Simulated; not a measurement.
# Run report: Ti, geometry relaxation (part 1 of 2)

- system: Ti (4 atoms in the cell)
- method: DFT PBEsol, scalar-relativistic, plane waves, PAW, no spin polarisation

The structure derives from an entry of the Crystallography Open Database. It belongs to a series of runs on one base structure; here: all atoms moved at random, sigma 0.1 A a component, cell strained at random, sigma 0.03; relaxed back. Figures and captions count atoms from 1; the log counts them from 0 in places.

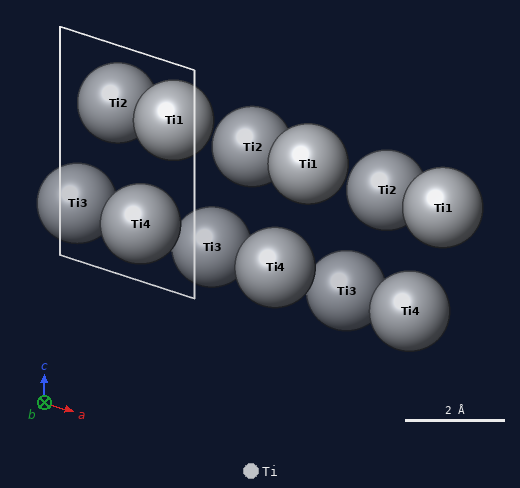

**Figure 1.** The starting structure (spheres-only view of the cell of the calculation, repeated 3 × 1 × 1, along the b axis; atoms are numbered from 1 in the order of the input).

Input:
```yaml
crystal:
  lattice:
    - [-2.872035403, 0.0361334208, -0.0015121285]
    - [-0.0625849206, 4.959384077, -0.0008829749]
    - [1.4649166701, -2.496951828, -4.409210067]
  atoms:
    - { symbol: Ti, position: [0.8441974878, 0.2275611284, 0.7510487712] }
    - { symbol: Ti, position: [0.4288488675, 0.7059435155, 0.7476040821] }
    - { symbol: Ti, position: [0.1287410408, 0.772233385, 0.2506039902] }
    - { symbol: Ti, position: [0.5982126039, 0.2942619712, 0.2507431565] }
basis:
  ecutwfc: 420
kpoints:
  mp_grid: { grid: [12, 12, 12] }
hamiltonian:
  xc: pbesol
scf:
  occupations: { method: gaussian, width: 0.15 }
output:
  forces: true
  stress: true
  eigenvalues: true
relax:
  adjacent_minimum: "off"
  f_tol: 0.01
  max_steps: 80
  cell: { stress_tol: 0.1 }
```

Run as:
```bash
dft run input.yaml --threads 1 --pin off --max-ram 2560MiB --backend cpu --events-out ev --progress --plain --runs-dir out
```

The program's output:
```
Engine: dft, x86_64-unknown-linux-gnu
Pseudopotentials: kind: paw
Pseudopotential: Ti, paw, valence charge 12, recommended cutoff 420 eV (normal), Ti.paw
Functional definition: PBEsol
  exchange = pbesol_x
  correlation = pbesol_c
Crystal: 4 atoms, lattice volume = 62.810 Å³
Basis set: ecut = 420 eV, 1231 PW (Γ), exchange–correlation on 40×72×72 points (8 copies of the dense FFT grid, shifted against one another)
Bands: 29, of which v1, the nominal top of the filled ones, is band 24 counted from 1 (23 counted from 0)
Symmetry: 1 space group operations
Space group: P1 (ITA 1), of the structure as read, at distance tolerance 4.0e-5 Å
k-points: 868 of 1728 (time reversal used)
Non-local potential: Ti, projectors of the file, l = 0: 3, l = 1: 2, l = 2: 3, l = 3: 1
PAW form: soft (Blöchl's): semilocal exchange-correlation on the pseudo side does not see the compensation charge
PAW frozen core: Ti, regenerated for the run's functional, and the local potential with it (the file was generated under x = pbe(κ = 0.804, μ = 0.2195149727645171), c = pbe(β = 0.06672455060314922))
PAW one-centre angular grid: Ti, 590 points (default); XC on 64 Gauss nodes
Initial density: superposition of atomic densities (neutral atoms: chi_scale 0, normalization atom), corrected by the library's trained network
Initial wavefunctions: pseudopotential atomic-orbital guess
Functional: x = pbesol(κ = 0.804, μ = 0.12345679012345678), c = pbesol(β = 0.046)
SCF iter   1: F=—  HF=-9895.307694 eV  |F-HF|=—  |Δ(HF+E_count)|=         —  Δρ=8.53e-3  dr2=3.56e-2  ethr=1.77e-3  ⟨swp⟩=4.1  Hψ=96788  notcnv=0
preconditioner: auto → Kerker (q_TF=auto, 2.609 Å⁻¹)  [metal: Δε(μ)=0.000 eV  Ē_g=2.597 eV  σ=0.150 eV  W_gap=0.00  n_scr=20 (ndim 8)  ℏωp=18.7 eV  f_vac=0.000  D(μ)=4.69/eV (n_scr^D=46)]
SCF iter   2: F=—  HF=-9895.297589 eV  |F-HF|=—  |Δ(HF+E_count)|=   1.01e-2  Δρ=3.74e-3  dr2=6.94e-3  ethr=7.42e-5  ⟨swp⟩=2.0  Hψ=37899  notcnv=0
SCF iter   3: F=—  HF=-9895.295743 eV  |F-HF|=—  |Δ(HF+E_count)|=   1.85e-3  Δρ=7.62e-4  dr2=2.93e-4  ethr=1.44e-5  ⟨swp⟩=2.1  Hψ=32885  notcnv=0
SCF iter   4: F=—  HF=-9895.295712 eV  |F-HF|=—  |Δ(HF+E_count)|=   3.12e-5  Δρ=1.35e-4  dr2=1.28e-5  ethr=6.10e-7  ⟨swp⟩=2.0  Hψ=31907  notcnv=0
SCF iter   5: F=—  HF=-9895.295710 eV  |F-HF|=—  |Δ(HF+E_count)|=   2.46e-6  Δρ=2.71e-5  dr2=4.89e-7  ethr=2.68e-8  ⟨swp⟩=2.0  Hψ=31872  notcnv=0  defer=7
SCF iter   6: F=-9895.295710 eV  HF=-9895.295710 eV  |F-HF|=1.84e-8  |Δ(HF+E_count)|=   9.79e-8  Δρ=6.61e-6  dr2=3.05e-8  ethr=2.08e-10  ⟨swp⟩=5.4  Hψ=93248  notcnv=0
SCF 1 converged in 6 iterations: F = -9895.295710 eV  dr2 = 3.05e-8
  greatest PAW one-centre occupation: 0.999 electrons in one spin orbital (limit 2), on the Ti atom at site 2 (counted from 0), in its partial waves of l = 0
relax step   1: F+E_penalty+E_count = -9895.29570953 eV  Δ(F+E_penalty+E_count) = +0.000e0 eV  max|allowed force component| = 7.741e-1 eV/Å  Δτ_max = 0.0000 Å  P = +8.940 GPa  Ω = 62.810 Å³  (6 SCF iters, dr2 threshold 1.00e-7 eV, accepted)
Crystal: 4 atoms, lattice volume = 68.124 Å³
Basis set: ecut = 420 eV, 1317 PW (Γ), exchange–correlation on 40×72×72 points (8 copies of the dense FFT grid, shifted against one another)
Initial density: handed on by an earlier stage of this run
Initial wavefunctions: those handed on with the density
iter 1 solved again at ethr=2.83e-4 eV; its pass at ethr=3.10e-3 eV (dr2=1.36e-1 eV) is discarded
SCF iter   1: F=—  HF=-9895.587428 eV  |F-HF|=—  |Δ(HF+E_count)|=         —  Δρ=1.06e-2  dr2=1.36e-1  ethr=2.83e-4  ⟨swp⟩=1.0  Hψ=153085  notcnv=0
preconditioner: auto → Kerker (q_TF=auto, 2.574 Å⁻¹)  [metal: Δε(μ)=0.001 eV  Ē_g=2.411 eV  σ=0.150 eV  W_gap=0.00  n_scr=20 (ndim 8)  ℏωp=18.0 eV  f_vac=0.000  D(μ)=4.44/eV (n_scr^D=46)]
SCF iter   2: F=—  HF=-9895.568516 eV  |F-HF|=—  |Δ(HF+E_count)|=   1.89e-2  Δρ=5.71e-3  dr2=4.74e-2  ethr=2.83e-4  ⟨swp⟩=1.0  Hψ=25172  notcnv=0
SCF iter   3: F=—  HF=-9895.558069 eV  |F-HF|=—  |Δ(HF+E_count)|=   1.04e-2  Δρ=8.63e-4  dr2=1.11e-3  ethr=9.87e-5  ⟨swp⟩=2.0  Hψ=32156  notcnv=0
SCF iter   4: F=—  HF=-9895.557824 eV  |F-HF|=—  |Δ(HF+E_count)|=   2.45e-4  Δρ=2.20e-4  dr2=3.45e-5  ethr=2.32e-6  ⟨swp⟩=2.0  Hψ=32374  notcnv=0
SCF iter   5: F=—  HF=-9895.557826 eV  |F-HF|=—  |Δ(HF+E_count)|=   1.50e-6  Δρ=5.93e-5  dr2=3.05e-6  ethr=7.18e-8  ⟨swp⟩=2.0  Hψ=32320  notcnv=0
SCF iter   6: F=-9895.557825 eV  HF=-9895.557825 eV  |F-HF|=1.52e-7  |Δ(HF+E_count)|=   6.30e-7  Δρ=1.57e-5  dr2=2.28e-7  ethr=8.33e-10  ⟨swp⟩=6.6  Hψ=121873  notcnv=0
SCF 2 converged in 6 iterations: F = -9895.557825 eV  dr2 = 2.28e-7
relax step   2: F+E_penalty+E_count = -9895.55782502 eV  Δ(F+E_penalty+E_count) = -2.621e-1 eV  max|allowed force component| = 3.587e-1 eV/Å  Δτ_max = 0.1109 Å  P = -2.028 GPa  Ω = 68.124 Å³  energy of the carried Pulay correction = -4.334e-4 eV  (6 SCF iters, dr2 threshold 4.00e-7 eV, accepted)
Crystal: 4 atoms, lattice volume = 66.957 Å³
Basis set: ecut = 420 eV, 1289 PW (Γ), exchange–correlation on 40×72×72 points (8 copies of the dense FFT grid, shifted against one another)
iter 1 solved again at ethr=5.48e-5 eV; its pass at ethr=3.10e-3 eV (dr2=2.63e-2 eV) is discarded
SCF iter   1: F=—  HF=-9895.609909 eV  |F-HF|=—  |Δ(HF+E_count)|=         —  Δρ=5.02e-3  dr2=2.63e-2  ethr=5.48e-5  ⟨swp⟩=1.1  Hψ=147964  notcnv=0
preconditioner: auto → Kerker (q_TF=auto, 2.581 Å⁻¹)  [metal: Δε(μ)=0.000 eV  Ē_g=2.449 eV  σ=0.150 eV  W_gap=0.00  n_scr=20 (ndim 8)  ℏωp=18.2 eV  f_vac=0.000  D(μ)=4.14/eV (n_scr^D=38)]
SCF iter   2: F=—  HF=-9895.605263 eV  |F-HF|=—  |Δ(HF+E_count)|=   4.65e-3  Δρ=2.74e-3  dr2=9.95e-3  ethr=5.48e-5  ⟨swp⟩=1.0  Hψ=25172  notcnv=0
SCF iter   3: F=—  HF=-9895.602770 eV  |F-HF|=—  |Δ(HF+E_count)|=   2.49e-3  Δρ=3.48e-4  dr2=1.64e-4  ethr=2.07e-5  ⟨swp⟩=2.0  Hψ=32164  notcnv=0
SCF iter   4: F=—  HF=-9895.602784 eV  |F-HF|=—  |Δ(HF+E_count)|=   1.39e-5  Δρ=1.05e-4  dr2=5.97e-6  ethr=3.41e-7  ⟨swp⟩=2.0  Hψ=32378  notcnv=0
iter 5 did not close the SCF: its close was put off for the readings that it lacked (scf_convergence_deferred on its scf_iter line)
SCF iter   5: F=-9895.602784 eV  HF=-9895.602784 eV  |F-HF|=2.05e-7  |Δ(HF+E_count)|=   5.31e-7  Δρ=2.21e-5  dr2=3.60e-7  ethr=1.24e-8  ⟨swp⟩=2.0  Hψ=32579  notcnv=0
SCF iter   6: F=-9895.602784 eV  HF=-9895.602784 eV  |F-HF|=2.47e-8  |Δ(HF+E_count)|=   8.83e-8  Δρ=6.41e-6  dr2=3.56e-8  ethr=7.49e-10  ⟨swp⟩=3.7  Hψ=105447  notcnv=0
SCF 3 converged in 6 iterations: F = -9895.602784 eV  dr2 = 3.56e-8
relax step   3: F+E_penalty+E_count = -9895.60278362 eV  Δ(F+E_penalty+E_count) = -4.496e-2 eV  max|allowed force component| = 1.303e-1 eV/Å  Δτ_max = 0.0443 Å  P = -0.115 GPa  Ω = 66.957 Å³  energy of the carried Pulay correction = -3.412e-4 eV  (6 SCF iters, dr2 threshold 4.00e-7 eV, accepted)
Crystal: 4 atoms, lattice volume = 66.875 Å³
Basis set: ecut = 420 eV, 1283 PW (Γ), exchange–correlation on 40×72×72 points (8 copies of the dense FFT grid, shifted against one another)
iter 1 solved again at ethr=1.41e-5 eV; its pass at ethr=3.10e-3 eV (dr2=6.77e-3 eV) is discarded
SCF iter   1: F=—  HF=-9895.609344 eV  |F-HF|=—  |Δ(HF+E_count)|=         —  Δρ=2.75e-3  dr2=6.81e-3  ethr=1.41e-5  ⟨swp⟩=1.4  Hψ=145501  notcnv=0
preconditioner: auto → Kerker (q_TF=auto, 2.582 Å⁻¹)  [metal: Δε(μ)=0.003 eV  Ē_g=2.447 eV  σ=0.150 eV  W_gap=0.01  n_scr=20 (ndim 8)  ℏωp=18.2 eV  f_vac=0.000  D(μ)=4.09/eV (n_scr^D=38)]
SCF iter   2: F=—  HF=-9895.608005 eV  |F-HF|=—  |Δ(HF+E_count)|=   1.34e-3  Δρ=1.50e-3  dr2=2.55e-3  ethr=1.41e-5  ⟨swp⟩=1.0  Hψ=25172  notcnv=0
SCF iter   3: F=—  HF=-9895.607309 eV  |F-HF|=—  |Δ(HF+E_count)|=   6.97e-4  Δρ=2.11e-4  dr2=5.57e-5  ethr=5.30e-6  ⟨swp⟩=2.0  Hψ=32157  notcnv=0
SCF iter   4: F=—  HF=-9895.607372 eV  |F-HF|=—  |Δ(HF+E_count)|=   6.30e-5  Δρ=6.56e-5  dr2=1.94e-6  ethr=1.16e-7  ⟨swp⟩=2.0  Hψ=32314  notcnv=0
iter 5 did not close the SCF: its close was put off for the readings that it lacked (scf_convergence_deferred on its scf_iter line)
SCF iter   5: F=-9895.607371 eV  HF=-9895.607371 eV  |F-HF|=7.72e-8  |Δ(HF+E_count)|=   2.41e-7  Δρ=1.24e-5  dr2=1.20e-7  ethr=4.05e-9  ⟨swp⟩=2.1  Hψ=31250  notcnv=0
SCF iter   6: F=-9895.607371 eV  HF=-9895.607371 eV  |F-HF|=1.12e-8  |Δ(HF+E_count)|=   2.75e-8  Δρ=4.13e-6  dr2=1.42e-8  ethr=2.50e-10  ⟨swp⟩=2.7  Hψ=93239  notcnv=0
SCF 4 converged in 6 iterations: F = -9895.607371 eV  dr2 = 1.42e-8
  greatest PAW one-centre occupation: 0.999 electrons in one spin orbital (limit 2), on the Ti atom at site 0 (counted from 0), in its partial waves of l = 0
relax step   4: F+E_penalty+E_count = -9895.60737139 eV  Δ(F+E_penalty+E_count) = -4.588e-3 eV  max|allowed force component| = 1.805e-2 eV/Å  Δτ_max = 0.0352 Å  P = +0.047 GPa  Ω = 66.875 Å³  energy of the carried Pulay correction = -3.347e-4 eV  (6 SCF iters, dr2 threshold 4.00e-7 eV, accepted)
Crystal: 4 atoms, lattice volume = 66.905 Å³
iter 1 solved again at ethr=3.60e-7 eV; its pass at ethr=3.10e-3 eV (dr2=1.73e-4 eV) is discarded
SCF iter   1: F=—  HF=-9895.607401 eV  |F-HF|=—  |Δ(HF+E_count)|=         —  Δρ=3.96e-4  dr2=1.82e-4  ethr=3.60e-7  ⟨swp⟩=2.3  Hψ=142017  notcnv=0
preconditioner: auto → Kerker (q_TF=auto, 2.581 Å⁻¹)  [metal: Δε(μ)=0.001 eV  Ē_g=2.446 eV  σ=0.150 eV  W_gap=0.00  n_scr=20 (ndim 8)  ℏωp=18.2 eV  f_vac=0.000  D(μ)=4.11/eV (n_scr^D=38)]
SCF iter   2: F=—  HF=-9895.607380 eV  |F-HF|=—  |Δ(HF+E_count)|=   2.05e-5  Δρ=1.86e-4  dr2=3.81e-5  ethr=3.60e-7  ⟨swp⟩=1.0  Hψ=25213  notcnv=0
SCF iter   3: F=—  HF=-9895.607451 eV  |F-HF|=—  |Δ(HF+E_count)|=   7.10e-5  Δρ=5.05e-5  dr2=3.25e-6  ethr=7.94e-8  ⟨swp⟩=2.5  Hψ=32495  notcnv=0
SCF iter   4: F=—  HF=-9895.607450 eV  |F-HF|=—  |Δ(HF+E_count)|=   8.34e-7  Δρ=1.05e-5  dr2=9.41e-8  ethr=6.77e-9  ⟨swp⟩=2.0  Hψ=32198  notcnv=0
iter 5 did not close the SCF: its close was put off for the readings that it lacked (scf_convergence_deferred on its scf_iter line)
SCF iter   5: F=-9895.607450 eV  HF=-9895.607450 eV  |F-HF|=3.43e-9  |Δ(HF+E_count)|=   1.32e-8  Δρ=2.64e-6  dr2=4.80e-9  ethr=1.96e-10  ⟨swp⟩=2.0  Hψ=30057  notcnv=0
SCF iter   6: F=-9895.607450 eV  HF=-9895.607450 eV  |F-HF|=2.24e-10  |Δ(HF+E_count)|=  9.39e-10  Δρ=6.68e-7  dr2=3.14e-10  ethr=1.00e-11  ⟨swp⟩=1.6  Hψ=80421  notcnv=0
SCF 5 converged in 6 iterations: F = -9895.607450 eV  dr2 = 3.14e-10
  greatest PAW one-centre occupation: 0.999 electrons in one spin orbital (limit 2), on the Ti atom at site 1 (counted from 0), in its partial waves of l = 0
relax step   5: F+E_penalty+E_count = -9895.60745034 eV  Δ(F+E_penalty+E_count) = -7.896e-5 eV  max|allowed force component| = 8.955e-3 eV/Å  Δτ_max = 0.0041 Å  P = -0.007 GPa  Ω = 66.905 Å³  energy of the carried Pulay correction = -3.371e-4 eV  (6 SCF iters, dr2 threshold 4.21e-8 eV, accepted)
Basis set: ecut = 420 eV, 1283 PW (Γ), exchange–correlation on 40×72×80 points (8 copies of the dense FFT grid, shifted against one another)
Initial wavefunctions: pseudopotential atomic-orbital guess (no wavefunctions were taken with the density)
iter 1 solved again at ethr=4.40e-8 eV; its pass at ethr=3.10e-3 eV (dr2=2.11e-5 eV) is discarded
SCF iter   1: F=—  HF=-9895.608043 eV  |F-HF|=—  |Δ(HF+E_count)|=         —  Δρ=3.78e-4  dr2=2.18e-6  ethr=4.40e-8  ⟨swp⟩=3.1  Hψ=156207  notcnv=0
preconditioner: auto → Kerker (q_TF=auto, 2.581 Å⁻¹)  [metal: Δε(μ)=0.002 eV  Ē_g=2.446 eV  σ=0.150 eV  W_gap=0.01  n_scr=20 (ndim 8)  ℏωp=18.2 eV  f_vac=0.000  D(μ)=4.10/eV (n_scr^D=38)]
SCF iter   2: F=—  HF=-9895.608100 eV  |F-HF|=—  |Δ(HF+E_count)|=   5.70e-5  Δρ=1.92e-4  dr2=6.06e-7  ethr=4.55e-9  ⟨swp⟩=1.0  Hψ=25172  notcnv=0
SCF iter   3: F=—  HF=-9895.608096 eV  |F-HF|=—  |Δ(HF+E_count)|=   3.54e-6  Δρ=3.03e-6  dr2=4.89e-10  ethr=1.26e-9  ⟨swp⟩=1.5  Hψ=28355  notcnv=0
iter 4 did not close the SCF: its close was put off for the readings that it lacked (scf_convergence_deferred on its scf_iter line)
SCF iter   4: F=-9895.608096 eV  HF=-9895.608096 eV  |F-HF|=1.55e-10  |Δ(HF+E_count)|=  3.84e-10  Δρ=6.44e-7  dr2=1.12e-10  ethr=1.02e-12  ⟨swp⟩=2.1  Hψ=44163  notcnv=0
iter 5 did not close the SCF: its close was put off for the readings that it lacked (scf_convergence_deferred on its scf_iter line)
SCF iter   5: F=-9895.608096 eV  HF=-9895.608096 eV  |F-HF|=7.28e-12  |Δ(HF+E_count)|=  1.78e-10  Δρ=1.51e-7  dr2=1.19e-11  ethr=1.00e-12  ⟨swp⟩=2.0  Hψ=30352  notcnv=0
SCF iter   6: F=-9895.608096 eV  HF=-9895.608096 eV  |F-HF|=1.82e-12  |Δ(HF+E_count)|=  3.64e-12  Δρ=2.88e-8  dr2=3.30e-13  ethr=1.00e-12  ⟨swp⟩=2.0  Hψ=74631  notcnv=0
SCF 6 converged in 6 iterations: F = -9895.608096 eV  dr2 = 3.30e-13
relax step   6: F+E_penalty+E_count = -9895.60809640 eV  Δ(F+E_penalty+E_count) = -6.461e-4 eV  max|allowed force component| = 8.960e-3 eV/Å  Δτ_max = 0.0000 Å  P = +0.024 GPa  Ω = 66.905 Å³  stress off target by 4.92e-2 GPa  SCF on the basis re-selected at this cell (its energy is not comparable with the rows above)  (6 SCF iters)
```

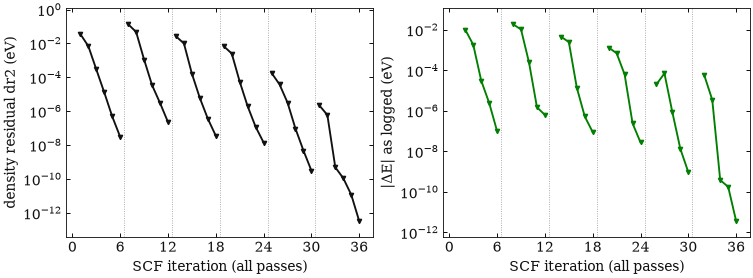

**Figure 2.** Convergence of the self-consistent field: density residual dr2 and size of the energy change against the SCF iteration. The dotted lines part the SCF passes of the relaxation: geometry steps, rejected trials and re-solves on a re-selected basis. The 6 passes take 6 iterations each, 36 in all.

The PBEsol cell relaxation behind this (4 atoms in its input) took 9.3 min of wall time on one thread of Intel Xeon 6975P-C (Granite Rapids), with a peak memory of 1.7 GiB. The host was shared with other jobs. The program was a development build.
